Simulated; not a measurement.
## Run report: TiPd, single-point calculation

The run: single-point calculation of TiPd (Pm-3m, 2 atoms in the cell). Method and program: DFT PBE, scalar-relativistic, plane waves, PAW, no spin polarisation.

The structure derives from an entry of the Crystallography Open Database. It belongs to a series of runs on one base structure; here: the second end member. Figures and captions count atoms from 1; the log counts them from 0 in places.

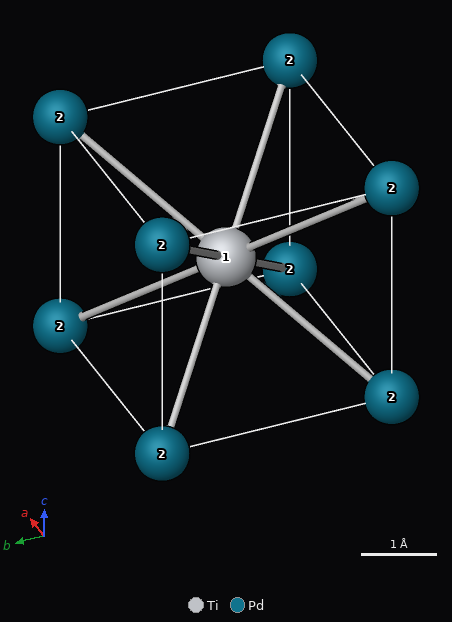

Figure 1. The structure as given in the input (ball-and-stick view of the cell of the calculation, seen at an oblique angle; atoms are numbered from 1 in the order of the input). Near neighbours in the crystal (not all of them lie inside the picture): Ti has 8 Pd at 2.91 Å; Pd has 8 Ti at 2.91 Å.

## Results in brief

| quantity | value |
| --- | --- |
| outcome | converged |
| space group (tolerance 0.01 Å) | Pm-3m (221) |
| electrons treated | 30 |
| free energy | −9473.0842 eV |
| Fermi energy | 13.821 eV |
| gap on the k-point mesh | none (metallic) |
| pressure | −17.32 GPa |
| largest force (length of the vector) | under 0.001 eV/Å |
| hardware | 2 threads of Arm Neoverse V2, 24 GiB of memory available, shared host |
| wall time | 0.53 s (CPU time 0.92 s) |
| peak memory | 0.29 GiB |

## Remarks

The cell is under a tension of 17.3 GPa at this level, so it is not at its equilibrium volume.

## The input
```yaml
crystal:
  lattice:
    - [3.3573378763, 0.0, 0.0]
    - [0.0, 3.3573378763, 0.0]
    - [0.0, 0.0, 3.3573378763]
  atoms:
    - { symbol: Ti, position: [0.5, 0.5, 0.5] }
    - { symbol: Pd, position: [0.0, 0.0, 0.0] }
basis:
  ecutwfc: 420
kpoints:
  mp_grid: { grid: [6, 6, 6] }
hamiltonian:
  xc: pbe
scf:
  occupations: { method: gaussian, width: 0.1 }
output:
  forces: true
  stress: true
  eigenvalues: true
```

Command:
```bash
dft run input.yaml --threads 2 --pin off --max-ram 5120MiB --backend cpu --events-out ev --progress --plain --runs-dir out
```

## Output
```
Engine: dft, aarch64-unknown-linux-gnu
Pseudopotentials: kind: paw
Pseudopotential: Ti, paw, valence charge 12, recommended cutoff 420 eV (normal), Ti.paw
Pseudopotential: Pd, paw, valence charge 18, recommended cutoff 420 eV (normal), Pd.paw
Functional definition: PBE
  parameter kappa = 0.804
  parameter beta = 0.06672455060314922
  exchange = pbe_x(kappa = kappa, mu = beta*pi^2/3)
  correlation = pbe_c(beta = beta)
Crystal: 2 atoms, lattice volume = 37.843 Å³
Basis set: ecut = 420 eV, 739 PW (Γ), exchange–correlation on 48×48×48 points (8 copies of the dense FFT grid, shifted against one another)
Bands: 19, of which v1, the nominal top of the filled ones, is band 15 counted from 1 (14 counted from 0)
Symmetry: 48 space group operations
Space group: Pm-3m (ITA 221), of the structure as read, at distance tolerance 3.4e-5 Å
k-points: 20 of 216
Non-local potential: Ti, projectors of the file, l = 0: 3, l = 1: 2, l = 2: 3, l = 3: 1
Non-local potential: Pd, projectors of the file, l = 0: 2, l = 1: 2, l = 2: 2, l = 3: 1
PAW form: soft (Blöchl's): semilocal exchange-correlation on the pseudo side does not see the compensation charge
PAW one-centre angular grid: Ti, 590 points (default); XC on 64 Gauss nodes
PAW one-centre angular grid: Pd, 590 points (default); XC on 64 Gauss nodes
Initial density: superposition of atomic densities (neutral atoms: chi_scale 0, normalization atom), corrected by the library's trained network
Initial wavefunctions: pseudopotential atomic-orbital guess
Functional: x = pbe(κ = 0.804, μ = 0.2195149727645171), c = pbe(β = 0.06672455060314922)
SCF iter   1: F=—  HF=-9473.084624 eV  |F-HF|=—  |Δ(HF+E_count)|=         —  Δρ=4.48e-3  dr2=1.12e-2  ethr=1.77e-3  ⟨swp⟩=4.5  Hψ=1512  notcnv=0
preconditioner: auto → none  [metal: Δε(μ)=0.089 eV  Ē_g=3.715 eV  σ=0.100 eV  W_gap=0.43  n_scr=6 (ndim 8)  ℏωp=22.6 eV  f_vac=0.000  D(μ)=5.36/eV (n_scr^D=80)  sad-step TF]
SCF iter   2: F=—  HF=-9473.084766 eV  |F-HF|=—  |Δ(HF+E_count)|=   1.42e-4  Δρ=2.95e-3  dr2=5.70e-3  ethr=3.73e-5  ⟨swp⟩=1.3  Hψ=547  notcnv=0
SCF iter   3: F=—  HF=-9473.084313 eV  |F-HF|=—  |Δ(HF+E_count)|=   4.53e-4  Δρ=9.94e-4  dr2=4.07e-4  ethr=1.90e-5  ⟨swp⟩=1.6  Hψ=403  notcnv=0
SCF iter   4: F=—  HF=-9473.084231 eV  |F-HF|=—  |Δ(HF+E_count)|=   8.19e-5  Δρ=2.42e-4  dr2=6.33e-6  ethr=1.36e-6  ⟨swp⟩=2.0  Hψ=523  notcnv=0
SCF iter   5: F=—  HF=-9473.084193 eV  |F-HF|=—  |Δ(HF+E_count)|=   3.86e-5  Δρ=4.96e-5  dr2=8.80e-7  ethr=2.11e-8  ⟨swp⟩=2.3  Hψ=543  notcnv=0
SCF iter   6: F=-9473.084193 eV  HF=-9473.084193 eV  |F-HF|=3.48e-9  |Δ(HF+E_count)|=   6.72e-8  Δρ=6.26e-6  dr2=8.05e-9  ethr=3.33e-10  ⟨swp⟩=3.0  Hψ=1363  notcnv=0
SCF 1 converged in 6 iterations: F = -9473.084193 eV  dr2 = 8.05e-9
  greatest PAW one-centre occupation: 0.999 electrons in one spin orbital (limit 2), on the Pd atom at site 1 (counted from 0), in its partial waves of l = 0
SCF converged after 6 iterations
Free energy (F): -9473.084193 eV
Harris-Foulkes:  -9473.084193 eV  (|F-HF|=3.48e-9)
Internal energy: -9473.057288 eV  (E = F + TS)
E sigma→0 (E₀):  -9473.070740 eV
Entropy (-TS):   -0.026905 eV (-13.452 meV/atom)
Fermi energy:    13.821345 eV
--- Per-component energies (eV) ---
  E_band       = -415.248374
  E_kinetic    = 778.385099
  E_local      = -3060.016157  (includes V_loc(G=0)·N_el)
  E_nonlocal   = 223.577681
  E_hartree    = 1235.833524
  E_xc         = -263.912838
  E_vxc        = -330.480040  (∫ρ·V_xc dr)
  E_paw        = -4796.400892  (= ΣΔE_a)
  E_vpaw       = -498.377654  (= ΣTr[D̂ρ^β])
  E_aug_tail   = 0.000361  (compensation charges beyond the density's cutoff)
  E_ewald      = -3590.524066
  E_smearing   = -0.026905  (= −TS)
  E_closure    = 0.000000  (closes the sum)
  Σ components = -9473.084193   (vs F -9473.084193, Δ=0.00e0)
--- Forces (eV/Å), atoms counted from 1 ---
  atom   1  Ti     0.00000000    -0.00000000     0.00000000
  atom   2  Pd    -0.00000000    -0.00000000     0.00000000
  max |Σ_I F_I| component: 4.96e-29 eV/Å
--- Stress (GPa, compression-positive) ---
      -17.320826      -0.000000       0.000000
        0.000000     -17.320826       0.000000
        0.000000       0.000000     -17.320826
  P = ⅓ Tr σ = -17.3208 GPa (-173.208 kbar)
--- Band table (eV; the first three rows and the last of 20) ---
  k-point 0: bands = ["-70.8523", "-43.9655", "-36.5497", "-36.5497", "-36.5497", "-20.1305", "-20.1305", "-20.1305", "7.3209", "9.6735", "9.6735", "11.2519", "11.2519", "11.2519", "14.1343", "14.1343", "15.4457", "15.4457", "15.4457"]
  k-point 1: bands = ["-70.8521", "-43.9641", "-36.5547", "-36.5492", "-36.5492", "-20.1517", "-20.1292", "-20.1292", "7.7477", "9.8165", "9.8776", "11.1861", "11.1861", "11.3197", "13.9355", "14.1913", "15.0312", "15.0312", "15.3457"]
  k-point 2: bands = ["-70.8516", "-43.9612", "-36.5647", "-36.5483", "-36.5483", "-20.1939", "-20.1268", "-20.1268", "8.8571", "10.1528", "10.3474", "11.0591", "11.0591", "11.4658", "13.4855", "13.9538", "14.3957", "14.3957", "15.1355"]
  k-point 19: bands = ["-70.8495", "-43.9468", "-36.5671", "-36.5671", "-36.5671", "-20.1975", "-20.1975", "-20.1975", "10.1354", "10.1354", "10.1354", "12.1065", "12.1065", "12.5070", "12.5070", "12.5070", "15.6291", "15.6291", "19.4638"]
```

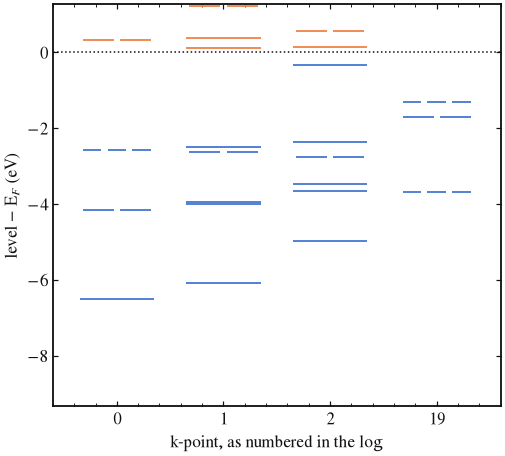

Figure 2. Kohn–Sham levels near the Fermi level (dotted) at the few k-points that the log prints; levels within 0.02 eV of each other stand side by side. The system is metallic on the full mesh.
